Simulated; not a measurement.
# BaNa2: one candidate structure, part 2 of 3

Where does BaNa2 go from the start given, structure reported for this formula (P6_3/mmc, No. 194)?

DFT PBE, scalar-relativistic, plane waves, PAW.

### 3 Relaxing cell and atoms

Contents of input.yaml:

```yaml
crystal:
  lattice:
    - [7.3930018142, 0.0, 0.0]
    - [-3.6965009071, 6.4025273814, 0.0]
    - [0.0, 0.0, 11.999]
  atoms:
    - { symbol: Na, position: [0.0, 0.0, 0.0] }
    - { symbol: Na, position: [0.0, 0.0, 0.5] }
    - { symbol: Na, position: [0.8293, 0.6586, 0.25] }
    - { symbol: Na, position: [0.1707, 0.8293, 0.75] }
    - { symbol: Na, position: [0.3414, 0.1707, 0.25] }
    - { symbol: Na, position: [0.1707, 0.3414, 0.75] }
    - { symbol: Na, position: [0.8293, 0.1707, 0.25] }
    - { symbol: Na, position: [0.6586, 0.8293, 0.75] }
    - { symbol: Ba, position: [0.3333333333, 0.6666666667, 0.062] }
    - { symbol: Ba, position: [0.6666666667, 0.3333333333, 0.562] }
    - { symbol: Ba, position: [0.3333333333, 0.6666666667, 0.438] }
    - { symbol: Ba, position: [0.6666666667, 0.3333333333, 0.938] }
basis:
  ecutwfc: 420
kpoints:
  mp_grid: { grid: [6, 6, 4] }
hamiltonian:
  xc: pbe
scf:
  occupations: { method: gaussian, width: 0.1 }
output:
  forces: true
  stress: true
  eigenvalues: true
relax:
  adjacent_minimum: "off"
  f_tol: 0.01
  max_steps: 80
  cell: { stress_tol: 0.05 }
```

The run is started by

```sh
dft run input.yaml --threads 1 --pin off --max-ram 2560MiB --backend cpu --events-out ev --progress --plain --runs-dir out
```

What it wrote:

```text
Warning: RAYON_NUM_THREADS=1 ignored (pool sized by the plan → 1); use --threads N
Engine: dft, aarch64-unknown-linux-gnu
Pseudopotentials: kind: paw
Pseudopotential: Na, paw, valence charge 9, recommended cutoff 420 eV (normal), Na.paw
Pseudopotential: Ba, paw, valence charge 10, recommended cutoff 420 eV (normal), Ba.paw
Functional definition: PBE
  parameter kappa = 0.804
  parameter beta = 0.06672455060314922
  exchange = pbe_x(kappa = kappa, mu = beta*pi^2/3)
  correlation = pbe_c(beta = beta)
Crystal: 12 atoms, lattice volume = 567.959 Å³
Basis set: ecut = 420 eV, 11153 PW (Γ), exchange–correlation on 100×100×162 points (8 copies of the dense FFT grid, shifted against one another)
Bands: 68, of which v1, the nominal top of the filled ones, is band 56 counted from 1 (55 counted from 0)
Symmetry: 24 space group operations
Space group: P63/mmc (ITA 194), of the structure as read, at distance tolerance 8.3e-5 Å
k-points: 21 of 144
Non-local potential: Na, projectors of the file, l = 0: 3, l = 1: 2, l = 2: 1
Non-local potential: Ba, projectors of the file, l = 0: 3, l = 1: 2, l = 2: 2, l = 3: 2
PAW form: soft (Blöchl's): semilocal exchange-correlation on the pseudo side does not see the compensation charge
PAW one-centre angular grid: Na, 110 points (default); XC on 64 Gauss nodes
PAW one-centre angular grid: Ba, 194 points (default); XC on 64 Gauss nodes
Initial density: superposition of atomic densities (neutral atoms: chi_scale 0, normalization atom), corrected by the library's trained network
Initial wavefunctions: pseudopotential atomic-orbital guess
Functional: x = pbe(κ = 0.804, μ = 0.2195149727645171), c = pbe(β = 0.06672455060314922)
SCF iter   1: F=—  HF=-35689.754718 eV  |F-HF|=—  |Δ(HF+E_count)|=         —  Δρ=1.17e-3  dr2=1.98e-2  ethr=1.77e-3  ⟨swp⟩=12.5  Hψ=7101  notcnv=0
preconditioner: auto → Kerker (q_TF=auto, 2.081 Å⁻¹)  [metal: Δε(μ)=0.050 eV  Ē_g=1.852 eV  σ=0.100 eV  W_gap=0.28  n_scr=96 (ndim 8)  ℏωp=6.2 eV  f_vac=0.000  D(μ)=10.21/eV (n_scr^D=54)]
SCF iter   2: F=—  HF=-35689.757633 eV  |F-HF|=—  |Δ(HF+E_count)|=   2.91e-3  Δρ=7.24e-4  dr2=7.34e-3  ethr=1.77e-5  ⟨swp⟩=2.9  Hψ=2852  notcnv=0
SCF iter   3: F=—  HF=-35689.757147 eV  |F-HF|=—  |Δ(HF+E_count)|=   4.87e-4  Δρ=4.24e-4  dr2=1.84e-3  ethr=6.55e-6  ⟨swp⟩=3.0  Hψ=2552  notcnv=0
SCF iter   4: F=—  HF=-35689.756687 eV  |F-HF|=—  |Δ(HF+E_count)|=   4.60e-4  Δρ=1.50e-4  dr2=2.31e-4  ethr=1.64e-6  ⟨swp⟩=3.0  Hψ=2691  notcnv=0
SCF iter   5: F=—  HF=-35689.756635 eV  |F-HF|=—  |Δ(HF+E_count)|=   5.17e-5  Δρ=3.69e-5  dr2=9.80e-6  ethr=2.06e-7  ⟨swp⟩=2.1  Hψ=2379  notcnv=0
SCF iter   6: F=—  HF=-35689.756699 eV  |F-HF|=—  |Δ(HF+E_count)|=   6.41e-5  Δρ=1.38e-5  dr2=1.91e-6  ethr=8.75e-9  ⟨swp⟩=2.0  Hψ=1579  notcnv=0
SCF iter   7: F=—  HF=-35689.756699 eV  |F-HF|=—  |Δ(HF+E_count)|=   9.37e-9  Δρ=5.54e-6  dr2=3.50e-7  ethr=1.71e-9  ⟨swp⟩=2.0  Hψ=1571  notcnv=0
SCF iter   8: F=-35689.756699 eV  HF=-35689.756699 eV  |F-HF|=5.24e-8  |Δ(HF+E_count)|=   6.67e-8  Δρ=2.45e-6  dr2=6.29e-8  ethr=8.93e-11  ⟨swp⟩=10.9  Hψ=7019  notcnv=0
SCF 1 converged in 8 iterations: F = -35689.756699 eV  dr2 = 6.29e-8
relax step   1: F+E_penalty+E_count = -35689.75669883 eV  Δ(F+E_penalty+E_count) = +0.000e0 eV  max|allowed force component| = 2.601e-2 eV/Å  Δτ_max = 0.0000 Å  P = -0.289 GPa  Ω = 567.959 Å³  (8 SCF iters, dr2 threshold 1.00e-7 eV, accepted)
Crystal: 12 atoms, lattice volume = 562.788 Å³
Basis set: ecut = 420 eV, 11067 PW (Γ), exchange–correlation on 100×100×162 points (8 copies of the dense FFT grid, shifted against one another)
Initial density: handed on by an earlier stage of this run
Initial wavefunctions: those handed on with the density
iter 1 solved again at ethr=1.93e-7 eV; its pass at ethr=3.10e-3 eV (dr2=2.16e-4 eV) is discarded
SCF iter   1: F=—  HF=-35689.765493 eV  |F-HF|=—  |Δ(HF+E_count)|=         —  Δρ=9.81e-5  dr2=1.46e-4  ethr=1.93e-7  ⟨swp⟩=3.3  Hψ=7275  notcnv=0
preconditioner: auto → Kerker (q_TF=auto, 2.085 Å⁻¹)  [metal: Δε(μ)=0.051 eV  Ē_g=1.849 eV  σ=0.100 eV  W_gap=0.28  n_scr=96 (ndim 8)  ℏωp=6.3 eV  f_vac=0.000  D(μ)=10.05/eV (n_scr^D=54)]
SCF iter   2: F=—  HF=-35689.765538 eV  |F-HF|=—  |Δ(HF+E_count)|=   4.45e-5  Δρ=6.33e-5  dr2=7.48e-5  ethr=1.30e-7  ⟨swp⟩=1.0  Hψ=1428  notcnv=0
SCF iter   3: F=—  HF=-35689.765525 eV  |F-HF|=—  |Δ(HF+E_count)|=   1.25e-5  Δρ=1.23e-5  dr2=1.66e-6  ethr=6.68e-8  ⟨swp⟩=2.0  Hψ=1608  notcnv=0
SCF iter   4: F=—  HF=-35689.765525 eV  |F-HF|=—  |Δ(HF+E_count)|=   2.39e-7  Δρ=5.52e-6  dr2=3.20e-7  ethr=1.89e-10  ⟨swp⟩=8.2  Hψ=7552  notcnv=0
SCF iter   5: F=-35689.765525 eV  HF=-35689.765525 eV  |F-HF|=1.68e-8  |Δ(HF+E_count)|=   9.98e-9  Δρ=1.41e-6  dr2=4.02e-8  ethr=1.89e-10  ⟨swp⟩=4.6  Hψ=4765  notcnv=0
SCF 2 converged in 5 iterations: F = -35689.765525 eV  dr2 = 4.02e-8
relax step   2: F+E_penalty+E_count = -35689.76552488 eV  Δ(F+E_penalty+E_count) = -8.826e-3 eV  max|allowed force component| = 2.233e-2 eV/Å  Δτ_max = 0.0035 Å  P = -0.219 GPa  Ω = 562.788 Å³  energy of the carried Pulay correction = +4.870e-5 eV  (5 SCF iters, dr2 threshold 2.12e-7 eV, accepted)
Crystal: 12 atoms, lattice volume = 546.916 Å³
Basis set: ecut = 420 eV, 10683 PW (Γ), exchange–correlation on 100×100×162 points (8 copies of the dense FFT grid, shifted against one another)
iter 1 solved again at ethr=1.09e-6 eV; its pass at ethr=3.10e-3 eV (dr2=1.22e-3 eV) is discarded
SCF iter   1: F=—  HF=-35689.777510 eV  |F-HF|=—  |Δ(HF+E_count)|=         —  Δρ=3.04e-4  dr2=1.19e-3  ethr=1.09e-6  ⟨swp⟩=2.7  Hψ=8189  notcnv=0
preconditioner: auto → Kerker (q_TF=auto, 2.095 Å⁻¹)  [metal: Δε(μ)=0.064 eV  Ē_g=1.873 eV  σ=0.100 eV  W_gap=0.35  n_scr=96 (ndim 8)  ℏωp=6.4 eV  f_vac=0.000  D(μ)=9.40/eV (n_scr^D=42)]
SCF iter   2: F=—  HF=-35689.777413 eV  |F-HF|=—  |Δ(HF+E_count)|=   9.68e-5  Δρ=1.96e-4  dr2=6.11e-4  ethr=1.06e-6  ⟨swp⟩=1.0  Hψ=1428  notcnv=0
SCF iter   3: F=—  HF=-35689.777313 eV  |F-HF|=—  |Δ(HF+E_count)|=   9.97e-5  Δρ=4.22e-5  dr2=2.24e-5  ethr=5.46e-7  ⟨swp⟩=2.0  Hψ=1605  notcnv=0
SCF iter   4: F=—  HF=-35689.777373 eV  |F-HF|=—  |Δ(HF+E_count)|=   5.95e-5  Δρ=1.92e-5  dr2=4.83e-6  ethr=2.00e-8  ⟨swp⟩=2.0  Hψ=2487  notcnv=0
SCF iter   5: F=—  HF=-35689.777372 eV  |F-HF|=—  |Δ(HF+E_count)|=   6.13e-7  Δρ=4.22e-6  dr2=5.17e-7  ethr=4.31e-9  ⟨swp⟩=2.0  Hψ=1599  notcnv=0
SCF iter   6: F=-35689.777372 eV  HF=-35689.777372 eV  |F-HF|=2.80e-8  |Δ(HF+E_count)|=   1.02e-7  Δρ=1.30e-6  dr2=3.83e-8  ethr=1.10e-10  ⟨swp⟩=7.3  Hψ=6337  notcnv=0
SCF 3 converged in 6 iterations: F = -35689.777372 eV  dr2 = 3.83e-8
relax step   3: F+E_penalty+E_count = -35689.77737219 eV  Δ(F+E_penalty+E_count) = -1.185e-2 eV  max|allowed force component| = 2.366e-3 eV/Å  Δτ_max = 0.0177 Å  P = +0.012 GPa  Ω = 546.916 Å³  energy of the carried Pulay correction = +2.010e-4 eV  (6 SCF iters, dr2 threshold 1.24e-7 eV, accepted)
Basis set: ecut = 420 eV, 10683 PW (Γ), exchange–correlation on 100×100×160 points (8 copies of the dense FFT grid, shifted against one another)
Initial wavefunctions: pseudopotential atomic-orbital guess (no wavefunctions were taken with the density)
iter 1 solved again at ethr=7.40e-7 eV; its pass at ethr=3.10e-3 eV (dr2=8.28e-4 eV) is discarded
SCF iter   1: F=—  HF=-35689.777072 eV  |F-HF|=—  |Δ(HF+E_count)|=         —  Δρ=1.42e-5  dr2=1.70e-7  ethr=7.40e-7  ⟨swp⟩=3.7  Hψ=11024  notcnv=0
eigensolver tolerance schedule: the retry pair's looser diagonalisation over-reported the residual by 4872.68 of it (diagonalisation noise at an unbounded share of the residual, at the tolerance the schedule requests for it); recorded, not acted on — ethr = c·dr2/N_el stays at c = 1.0e-1
preconditioner: auto → Kerker (q_TF=auto, 2.095 Å⁻¹)  [metal: Δε(μ)=0.066 eV  Ē_g=1.876 eV  σ=0.100 eV  W_gap=0.36  n_scr=96 (ndim 8)  ℏωp=6.4 eV  f_vac=0.000  D(μ)=9.33/eV (n_scr^D=42)]
SCF iter   2: F=—  HF=-35689.777094 eV  |F-HF|=—  |Δ(HF+E_count)|=   2.19e-5  Δρ=6.96e-6  dr2=5.40e-8  ethr=1.52e-10  ⟨swp⟩=3.4  Hψ=3883  notcnv=0
SCF iter   3: F=—  HF=-35689.777094 eV  |F-HF|=—  |Δ(HF+E_count)|=   6.98e-8  Δρ=1.32e-6  dr2=6.49e-9  ethr=4.83e-11  ⟨swp⟩=2.0  Hψ=2606  notcnv=0
SCF iter   4: F=—  HF=-35689.777094 eV  |F-HF|=—  |Δ(HF+E_count)|=   3.52e-9  Δρ=4.91e-7  dr2=2.31e-9  ethr=5.80e-12  ⟨swp⟩=2.0  Hψ=2288  notcnv=0
SCF iter   5: F=—  HF=-35689.777094 eV  |F-HF|=—  |Δ(HF+E_count)|=  3.78e-10  Δρ=1.74e-7  dr2=2.70e-10  ethr=2.06e-12  ⟨swp⟩=2.7  Hψ=2605  notcnv=0
SCF iter   6: F=-35689.777094 eV  HF=-35689.777094 eV  |F-HF|=2.18e-11  |Δ(HF+E_count)|=  7.28e-11  Δρ=7.81e-8  dr2=1.66e-11  ethr=1.00e-12  ⟨swp⟩=6.4  Hψ=5616  notcnv=0
SCF 4 converged in 6 iterations: F = -35689.777094 eV  dr2 = 1.66e-11
relax step   4: F+E_penalty+E_count = -35689.77709420 eV  Δ(F+E_penalty+E_count) = +2.780e-4 eV  max|allowed force component| = 2.374e-3 eV/Å  Δτ_max = 0.0000 Å  P = +0.013 GPa  Ω = 546.916 Å³  stress off target by 1.49e-2 GPa  SCF on the basis re-selected at this cell (its energy is not comparable with the rows above)  (6 SCF iters)
basis re-selected at this cell: Δ(F+E_penalty+E_count) = +2.780e-4 eV, ΔP = +0.001 GPa vs the last step (what re-selecting the basis moved, of the pressure what is left beyond the Pulay correction that the steps carried, after the strain that the cell walked since its last selection, with what the two solves' SCF thresholds leave and, on support functions, any second-order correction that the steps lacked; it is no measure of the basis error at this ecutwfc). The dense FFT grid was sized anew with the basis: this SCF ran on 50×50×80 points, the steps before it on 50×50×81, so part of this shift can come from that change (see relax.cell in the input reference). This SCF's stress stands 1.49e-2 GPa from its target on what of the cell is left free (relax.cell.stress_tol is 5.00e-2 GPa) and its largest allowed force component is 2.37e-3 eV/Å (relax.f_tol is 1.00e-2 eV/Å): within both
SCF converged after 6 iterations
Free energy (F): -35689.777094 eV
Harris-Foulkes:  -35689.777094 eV  (|F-HF|=2.18e-11)
Internal energy: -35689.730420 eV  (E = F + TS)
E sigma→0 (E₀):  -35689.753757 eV
Entropy (-TS):   -0.046674 eV (-3.890 meV/atom)
Fermi energy:    3.691218 eV
--- Per-component energies (eV) ---
  E_band       = -2206.010216
  E_kinetic    = 1626.515729
  E_local      = -13270.358792  (includes V_loc(G=0)·N_el)
  E_nonlocal   = 1149.080457
  E_hartree    = 4839.570404
  E_xc         = -972.791057
  E_vxc        = -928.312269  (∫ρ·V_xc dr)
  E_paw        = -23008.328730  (= ΣΔE_a)
  E_vpaw       = -462.075475  (= ΣTr[D̂ρ^β])
  E_aug_tail   = -0.000236  (compensation charges beyond the density's cutoff)
  E_ewald      = -6053.418194
  E_smearing   = -0.046674  (= −TS)
  E_closure    = 0.000000  (closes the sum)
  Σ components = -35689.777094   (vs F -35689.777094, Δ=0.00e0)
--- Forces (eV/Å), atoms counted from 1 ---
  atom   1  Na     0.00000000    -0.00000000     0.00000000
  atom   2  Na    -0.00000000     0.00000000     0.00000000
  atom   3  Na    -0.00000000    -0.00237398     0.00000000
  atom   4  Na     0.00205593    -0.00118699     0.00000000
  atom   5  Na     0.00205593     0.00118699    -0.00000000
  atom   6  Na     0.00000000     0.00237398    -0.00000000
  atom   7  Na    -0.00205593     0.00118699    -0.00000000
  atom   8  Na    -0.00205593    -0.00118699     0.00000000
  atom   9  Ba    -0.00000000     0.00000000    -0.00177514
  atom  10  Ba     0.00000000     0.00000000    -0.00177514
  atom  11  Ba    -0.00000000     0.00000000     0.00177514
  atom  12  Ba     0.00000000    -0.00000000     0.00177514
  max |Σ_I F_I| component: 1.16e-18 eV/Å
--- Stress (GPa, compression-positive) ---
        0.014939      -0.000000      -0.000000
       -0.000000       0.014939      -0.000000
       -0.000000      -0.000000       0.009308
  P = ⅓ Tr σ = 0.0131 GPa (0.131 kbar)
--- Band table (eV; the first three rows and the last of 21) ---
  k-point 0: bands = ["-49.0051", "-49.0050", "-49.0037", "-49.0037", "-49.0037", "-49.0037", "-48.9804", "-48.9804", "-25.5000", "-25.4937", "-25.4800", "-25.4736", "-20.9545", "-20.9519", "-20.9360", "-20.9345", "-20.9345", "-20.9341", "-20.9341", "-20.9296", "-20.9281", "-20.9281", "-20.9258", "-20.9258", "-20.9174", "-20.9174", "-20.9171", "-20.9171", "-20.9158", "-20.9158", "-20.9074", "-20.9035", "-20.9006", "-20.9006", "-20.8991", "-20.8991", "-10.7285", "-10.7285", "-10.7171", "-10.7169", "-10.7156", "-10.7156", "-10.6011", "-10.5975", "-10.5892", "-10.5892", "-10.5762", "-10.5762", "0.5824", "1.7712", "1.8157", "3.4303", "3.4303", "3.7324", "3.9202", "3.9805", "3.9805", "3.9887", "3.9887", "4.0701", "4.0701", "4.2503", "4.5546", "4.5546", "4.5650", "4.5650", "4.8421", "5.1644"]
  k-point 1: bands = ["-49.0050", "-49.0050", "-49.0037", "-49.0037", "-49.0037", "-49.0037", "-48.9804", "-48.9804", "-25.4993", "-25.4949", "-25.4788", "-25.4743", "-20.9542", "-20.9523", "-20.9351", "-20.9344", "-20.9344", "-20.9341", "-20.9341", "-20.9306", "-20.9277", "-20.9277", "-20.9262", "-20.9262", "-20.9174", "-20.9174", "-20.9171", "-20.9171", "-20.9158", "-20.9158", "-20.9067", "-20.9040", "-20.9004", "-20.9004", "-20.8994", "-20.8994", "-10.7267", "-10.7267", "-10.7176", "-10.7176", "-10.7168", "-10.7167", "-10.6009", "-10.5983", "-10.5871", "-10.5871", "-10.5780", "-10.5780", "0.6654", "1.2923", "2.3813", "3.4774", "3.4774", "3.5833", "3.7890", "3.7890", "4.0286", "4.1032", "4.1081", "4.1081", "4.1565", "4.1565", "4.4748", "4.4748", "4.5231", "4.5231", "4.7629", "4.7713"]
  k-point 2: bands = ["-49.0050", "-49.0050", "-49.0037", "-49.0037", "-49.0037", "-49.0037", "-48.9804", "-48.9804", "-25.4974", "-25.4974", "-25.4763", "-25.4763", "-20.9533", "-20.9533", "-20.9343", "-20.9343", "-20.9343", "-20.9343", "-20.9328", "-20.9328", "-20.9270", "-20.9270", "-20.9270", "-20.9270", "-20.9172", "-20.9172", "-20.9172", "-20.9172", "-20.9158", "-20.9158", "-20.9053", "-20.9053", "-20.8999", "-20.8999", "-20.8999", "-20.8999", "-10.7223", "-10.7223", "-10.7223", "-10.7223", "-10.7165", "-10.7165", "-10.5999", "-10.5999", "-10.5824", "-10.5824", "-10.5824", "-10.5824", "0.9081", "0.9081", "3.0172", "3.0172", "3.6073", "3.6073", "3.6073", "3.6073", "4.1958", "4.1958", "4.1958", "4.1958", "4.2101", "4.2101", "4.4347", "4.4347", "4.4347", "4.4347", "4.4805", "4.4805"]
  k-point 20: bands = ["-49.0045", "-49.0045", "-49.0042", "-49.0042", "-49.0037", "-49.0037", "-48.9804", "-48.9804", "-25.4901", "-25.4901", "-25.4836", "-25.4836", "-20.9406", "-20.9406", "-20.9396", "-20.9396", "-20.9305", "-20.9305", "-20.9291", "-20.9291", "-20.9280", "-20.9280", "-20.9270", "-20.9270", "-20.9235", "-20.9235", "-20.9213", "-20.9213", "-20.9203", "-20.9203", "-20.9044", "-20.9044", "-20.9000", "-20.9000", "-20.8999", "-20.8999", "-10.7432", "-10.7432", "-10.7365", "-10.7365", "-10.6837", "-10.6837", "-10.6261", "-10.6261", "-10.5759", "-10.5759", "-10.5626", "-10.5626", "2.0605", "2.0605", "2.2665", "2.2665", "2.3682", "2.3682", "3.5499", "3.5499", "3.6458", "3.6458", "4.3215", "4.3215", "4.6010", "4.6010", "4.6428", "4.6428", "4.7661", "4.7661", "5.3561", "5.3561"]
--- Relaxed structure (3 steps of the walk, 3 accepted, 1 SCFs on fresh bases) ---
  F+E_penalty+E_count = -35689.77709420 eV   max|allowed force component| = 2.374e-3 eV/Å   (the final SCF, on the basis selected at the relaxed cell)
  cell:  # Å, volume = 546.9164 Å³
    - [7.3001816805685, 0.0, -6.8772612044616875e-34]
    - [-3.65009084028425, 6.322142787614097, 2.663125014792694e-34]
    - [-1.2092103794624017e-33, -1.4533778599307715e-34, 11.850125837233056]
  atoms:
    - { symbol: Na, position: [2.832460314392991e-20, 7.620287248420613e-20, -3.0119236949898763e-21] }
    - { symbol: Na, position: [2.832460314392992e-20, 7.620287248420615e-20, 0.5] }
    - { symbol: Na, position: [0.8309551270475584, 0.6619102540951168, 0.25] }
    - { symbol: Na, position: [0.16904487295244158, 0.8309551270475586, 0.7499999999999999] }
    - { symbol: Na, position: [0.33808974590488305, 0.1690448729524415, 0.25] }
    - { symbol: Na, position: [0.1690448729524415, 0.338089745904883, 0.7499999999999999] }
    - { symbol: Na, position: [0.8309551270475585, 0.1690448729524415, 0.25] }
    - { symbol: Na, position: [0.661910254095117, 0.8309551270475586, 0.7499999999999999] }
    - { symbol: Ba, position: [0.3333333333333333, 0.6666666666666666, 0.0613371719166537] }
    - { symbol: Ba, position: [0.6666666666666666, 0.3333333333333333, 0.5613371719166537] }
    - { symbol: Ba, position: [0.3333333333333333, 0.6666666666666666, 0.4386628280833462] }
    - { symbol: Ba, position: [0.6666666666666666, 0.3333333333333333, 0.9386628280833461] }
```

It took 4.6 min on 1 thread of Arm Neoverse V1, shared host; peak memory 0.98 GiB.

Step by step:

| step | E - E(step 1) (eV/cell) | largest force component (eV/Å) | pressure (GPa) | volume (Å³) |
| --- | --- | --- | --- | --- |
| 1 | 0.0000 | 0.0260 | -0.29 | 567.96 |
| 2 | -0.0088 | 0.0223 | -0.22 | 562.79 |
| 3 | -0.0207 | 0.0024 | 0.01 | 546.92 |
| 4 | -0.0204 | 0.0024 | 0.01 | 546.92 |

Step 1 is the start. Step 4 repeats the geometry before it on a plane-wave basis chosen anew for that cell, so its energy need not be comparable with the rows above.

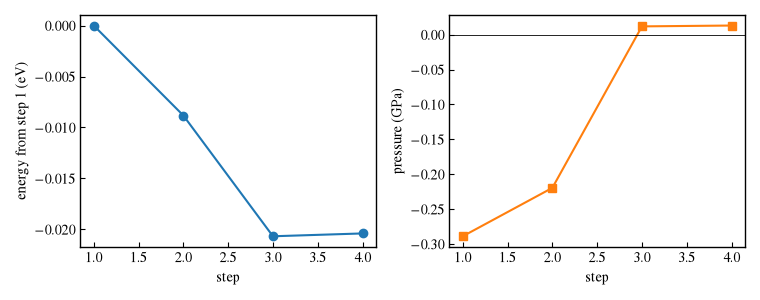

Energy and pressure along the relaxation.

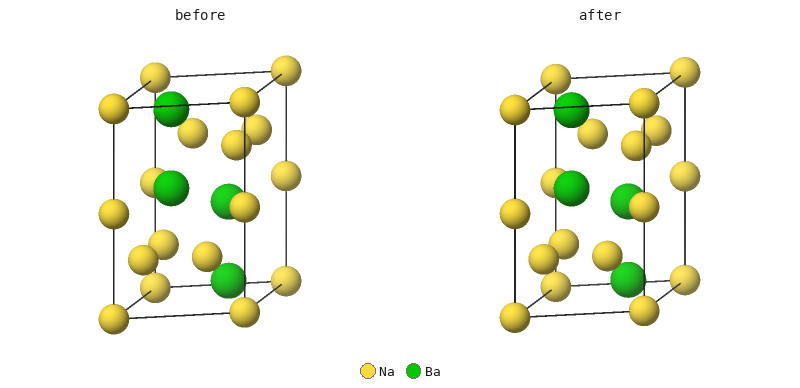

The structure before (left) and after (right) the relaxation, drawn at the same scale.

|  | before | after | change |
| --- | --- | --- | --- |
| a (Å) | 7.393 | 7.300 | -1.3 % |
| b (Å) | 7.393 | 7.300 | -1.3 % |
| c (Å) | 11.999 | 11.850 | -1.2 % |
| volume (Å³/atom) | 47.33 | 45.58 | -3.7 % |
| shortest distance (Å) | 3.607 | 3.598 | -0.3 % |
| space group (0.01 Å) | P6_3/mmc | P6_3/mmc | same |

Forces and stress were held to the start's 24 operations: a distortion of lower symmetry was not tested.

(Continued in part 3 of 3.)
